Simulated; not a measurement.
**BePd: single-point calculation**

The run: single-point calculation of BePd (P4/mmm, 2 atoms in the cell). Method and program: DFT PBEsol, scalar-relativistic, plane waves, PAW, no spin polarisation.

The structure derives from an entry of the Crystallography Open Database. It belongs to a series of runs on one base structure; here: strain +0.000 along x and y, -0.025 along z, atoms carried along. Figures and captions count atoms from 1; the log counts them from 0 in places.

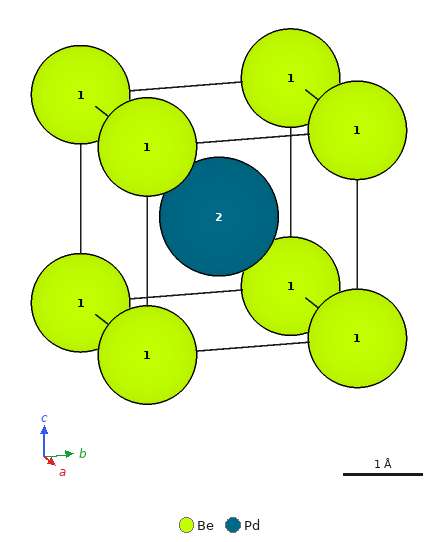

Fig. 1: The input geometry (spheres-only view of the cell of the calculation, seen slightly off an axis; atoms are numbered from 1 in the order of the input). An atom can appear more than once, as a periodic image.

## Key numbers

```json
{"quantity": "outcome", "value": "converged"}
{"quantity": "space group (tolerance 0.01 Å)", "value": "P4/mmm (123)"}
{"quantity": "electrons treated", "value": "20"}
{"quantity": "free energy", "value": "−6998.2475 eV"}
{"quantity": "Fermi energy", "value": "17.355 eV"}
{"quantity": "gap on the k-point mesh", "value": "none (metallic)"}
{"quantity": "pressure", "value": "1.92 GPa"}
{"quantity": "largest force (length of the vector)", "value": "under 0.001 eV/Å"}
{"quantity": "hardware", "value": "1 thread of Arm Neoverse V1, 24 GiB of memory available, shared host"}
{"quantity": "wall time", "value": "8.2 s"}
{"quantity": "peak memory", "value": "0.38 GiB"}
```

## The input
```yaml
crystal:
  lattice:
    - [2.813, 0.0, 0.0]
    - [0.0, 2.813, 0.0]
    - [0.0, 0.0, 2.742675]
  atoms:
    - { symbol: Be, position: [0.0, 0.0, 0.0] }
    - { symbol: Pd, position: [0.5, 0.5, 0.5] }
basis:
  ecutwfc: 420
kpoints:
  mp_grid: { grid: [16, 16, 16] }
hamiltonian:
  xc: pbesol
scf:
  occupations: { method: gaussian, width: 0.15 }
output:
  forces: true
  stress: true
  eigenvalues: true
  write_density: true
  write_potential: true
  elf: true
  volumetric_format: npy
```

Command:
```bash
dft run input.yaml --threads 1 --pin off --max-ram 2560MiB --backend cpu --events-out ev --progress --plain --runs-dir out
```

## Output
```
Engine: dft, aarch64-unknown-linux-gnu
Pseudopotentials: kind: paw
Pseudopotential: Be, paw, valence charge 2, recommended cutoff 420 eV (normal), Be.paw
Pseudopotential: Pd, paw, valence charge 18, recommended cutoff 420 eV (normal), Pd.paw
Functional definition: PBEsol
  exchange = pbesol_x
  correlation = pbesol_c
Crystal: 2 atoms, lattice volume = 21.703 Å³
Basis set: ecut = 420 eV, 437 PW (Γ), exchange–correlation on 40×40×40 points (8 copies of the dense FFT grid, shifted against one another)
Bands: 14, of which v1, the nominal top of the filled ones, is band 10 counted from 1 (9 counted from 0)
Symmetry: 16 space group operations
Space group: P4/mmm (ITA 123), of the structure as read, at distance tolerance 2.8e-5 Å
k-points: 405 of 4096
Non-local potential: Be, projectors of the file, l = 0: 2, l = 1: 2, l = 2: 1
Non-local potential: Pd, projectors of the file, l = 0: 2, l = 1: 2, l = 2: 2, l = 3: 1
PAW form: soft (Blöchl's): semilocal exchange-correlation on the pseudo side does not see the compensation charge
PAW frozen core: Be, regenerated for the run's functional, and the local potential with it (the file was generated under x = pbe(κ = 0.804, μ = 0.2195149727645171), c = pbe(β = 0.06672455060314922))
PAW frozen core: Pd, regenerated for the run's functional, and the local potential with it (the file was generated under x = pbe(κ = 0.804, μ = 0.2195149727645171), c = pbe(β = 0.06672455060314922))
PAW one-centre angular grid: Be, 110 points (default); XC on 64 Gauss nodes
PAW one-centre angular grid: Pd, 590 points (default); XC on 64 Gauss nodes
Initial density: superposition of atomic densities (neutral atoms: chi_scale 0, normalization atom), corrected by the library's trained network
Initial wavefunctions: pseudopotential atomic-orbital guess
Functional: x = pbesol(κ = 0.804, μ = 0.12345679012345678), c = pbesol(β = 0.046)
SCF iter   1: F=—  HF=-6998.251407 eV  |F-HF|=—  |Δ(HF+E_count)|=         —  Δρ=8.58e-3  dr2=1.55e-2  ethr=1.77e-3  ⟨swp⟩=5.0  Hψ=31901  notcnv=0
preconditioner: auto → none  [metal: Δε(μ)=0.024 eV  Ē_g=11.006 eV  σ=0.150 eV  W_gap=0.09  n_scr=6 (ndim 8)  ℏωp=27.6 eV  f_vac=0.000  D(μ)=0.75/eV (n_scr^D=6)  sad-step TF]
SCF iter   2: F=—  HF=-6998.248539 eV  |F-HF|=—  |Δ(HF+E_count)|=   2.87e-3  Δρ=4.44e-3  dr2=4.49e-3  ethr=7.77e-5  ⟨swp⟩=1.0  Hψ=8910  notcnv=0
SCF iter   3: F=—  HF=-6998.247500 eV  |F-HF|=—  |Δ(HF+E_count)|=   1.04e-3  Δρ=2.34e-4  dr2=6.97e-6  ethr=2.24e-5  ⟨swp⟩=2.6  Hψ=7887  notcnv=0
SCF iter   4: F=—  HF=-6998.247473 eV  |F-HF|=—  |Δ(HF+E_count)|=   2.75e-5  Δρ=3.48e-5  dr2=7.53e-8  ethr=3.48e-8  ⟨swp⟩=2.7  Hψ=9836  notcnv=0
iter 5 did not close the SCF: its close was put off for the readings that it lacked (scf_convergence_deferred on its scf_iter line)
SCF iter   5: F=-6998.247473 eV  HF=-6998.247473 eV  |F-HF|=1.47e-10  |Δ(HF+E_count)|=   7.39e-8  Δρ=3.27e-6  dr2=1.12e-9  ethr=3.76e-10  ⟨swp⟩=2.3  Hψ=8254  notcnv=0
SCF iter   6: F=-6998.247473 eV  HF=-6998.247473 eV  |F-HF|=3.55e-11  |Δ(HF+E_count)|=  1.05e-10  Δρ=6.92e-7  dr2=6.63e-11  ethr=5.58e-12  ⟨swp⟩=4.3  Hψ=28231  notcnv=0
SCF 1 converged in 6 iterations: F = -6998.247473 eV  dr2 = 6.63e-11
  greatest PAW one-centre occupation: 0.999 electrons in one spin orbital (limit 2), on the Pd atom at site 1 (counted from 0), in its partial waves of l = 0
```

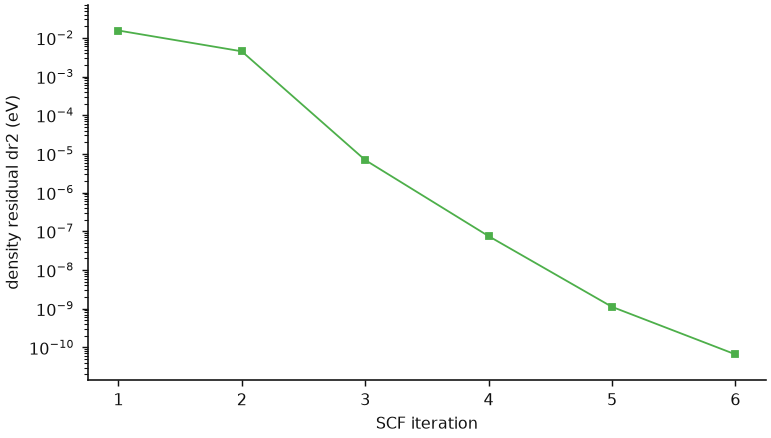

Fig. 2: Convergence of the self-consistent field: density residual dr2 against the SCF iteration. The residual falls at every step.

```
SCF converged after 6 iterations
Free energy (F): -6998.247473 eV
Harris-Foulkes:  -6998.247473 eV  (|F-HF|=3.55e-11)
Internal energy: -6998.238977 eV  (E = F + TS)
E sigma→0 (E₀):  -6998.243225 eV
Entropy (-TS):   -0.008496 eV (-4.248 meV/atom)
Fermi energy:    17.354963 eV
--- Per-component energies (eV) ---
  E_band       = -183.002943
  E_kinetic    = 534.990419
  E_local      = -2173.351748  (includes V_loc(G=0)·N_el)
  E_nonlocal   = 221.969420
  E_hartree    = 898.841079
  E_xc         = -188.697829
  E_vxc        = -233.878626  (∫ρ·V_xc dr)
  E_paw        = -3741.555568  (= ΣΔE_a)
  E_vpaw       = -330.414532  (= ΣTr[D̂ρ^β])
  E_aug_tail   = 0.000216  (compensation charges beyond the density's cutoff)
  E_ewald      = -2550.747022
  E_core_change = 0.312055  (= ΣΔE_core)
  E_smearing   = -0.008496  (= −TS)
  E_closure    = -0.000000  (closes the sum)
  Σ components = -6998.247473   (vs F -6998.247473, Δ=0.00e0)
--- Forces (eV/Å), atoms counted from 1 ---
  atom   1  Be    -0.00000000    -0.00000000     0.00000000
  atom   2  Pd     0.00000000     0.00000000     0.00000000
  max |Σ_I F_I| component: 4.39e-29 eV/Å
--- Stress (GPa, compression-positive) ---
        1.055813       0.000000       0.000000
        0.000000       1.055813       0.000000
        0.000000       0.000000       3.647862
  P = ⅓ Tr σ = 1.9198 GPa (19.198 kbar)
--- Band table (eV; the first three rows and the last of 405) ---
  k-point 0: bands = ["-68.0783", "-33.7355", "-33.7355", "-33.7198", "7.4720", "11.5224", "11.6035", "14.9018", "15.0288", "15.0288", "22.5156", "22.5156", "23.2765", "31.6769"]
  k-point 1: bands = ["-68.0775", "-33.7347", "-33.7347", "-33.7289", "7.5518", "11.5710", "11.6234", "14.9083", "14.9393", "14.9393", "22.6728", "22.6728", "22.9525", "31.5435"]
  k-point 2: bands = ["-68.0754", "-33.7547", "-33.7324", "-33.7324", "7.7849", "11.6806", "11.7118", "14.6991", "14.6991", "14.9270", "22.1352", "23.1175", "23.1175", "31.1729"]
  k-point 404: bands = ["-68.0310", "-33.9159", "-33.8716", "-33.8716", "10.7235", "10.7235", "10.8151", "16.0671", "16.2190", "22.2126", "22.9791", "22.9791", "23.0260", "24.0346"]
```

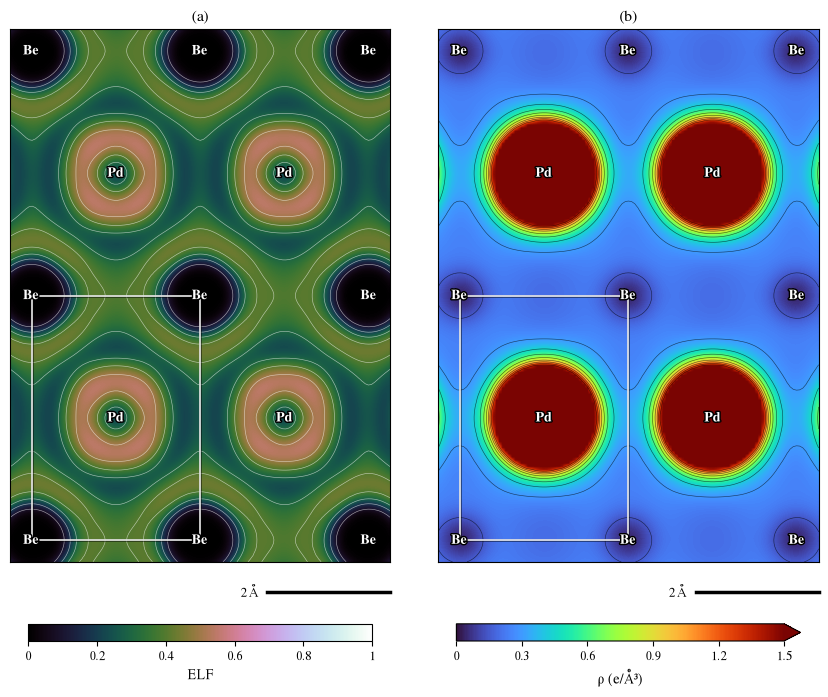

Fig. 3: (a) electron localisation function; (b) valence charge density (pseudo) on the (110) plane of the conventional cell. Be–Pd (2.42 Å): the density is about 0.38 e/Å³ at the midpoint; the ELF is about 0.30 at the midpoint (no localised pair between them). Pd–Pd (2.74 Å): ρ is about 0.34 e/Å³ halfway; the ELF is about 0.25 at the midpoint; no localised pair between them. Away from the nuclei the density in this plane falls to 0.2 e/Å³ at its lowest. The strong features right at Pd lie inside the PAW spheres (semicore, d or f shells) and say nothing about bonding. The fields are those of the smooth PAW valence density.

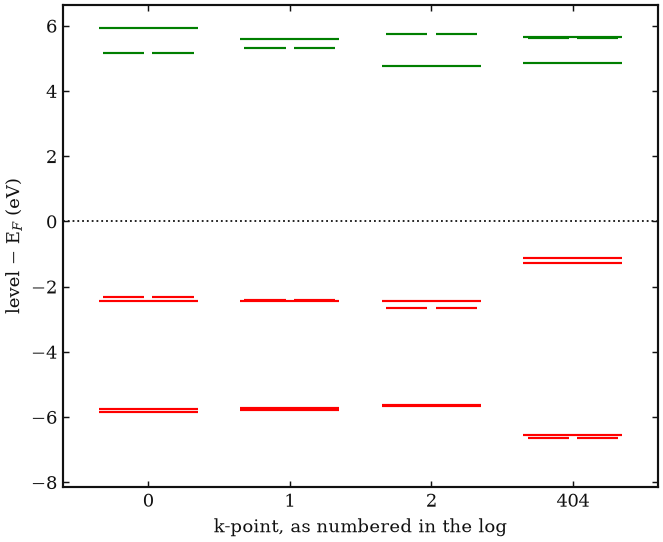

Fig. 4: Kohn–Sham levels near the Fermi level (dotted) at the few k-points that the log prints; levels within 0.02 eV of each other stand side by side. The system is metallic on the full mesh.
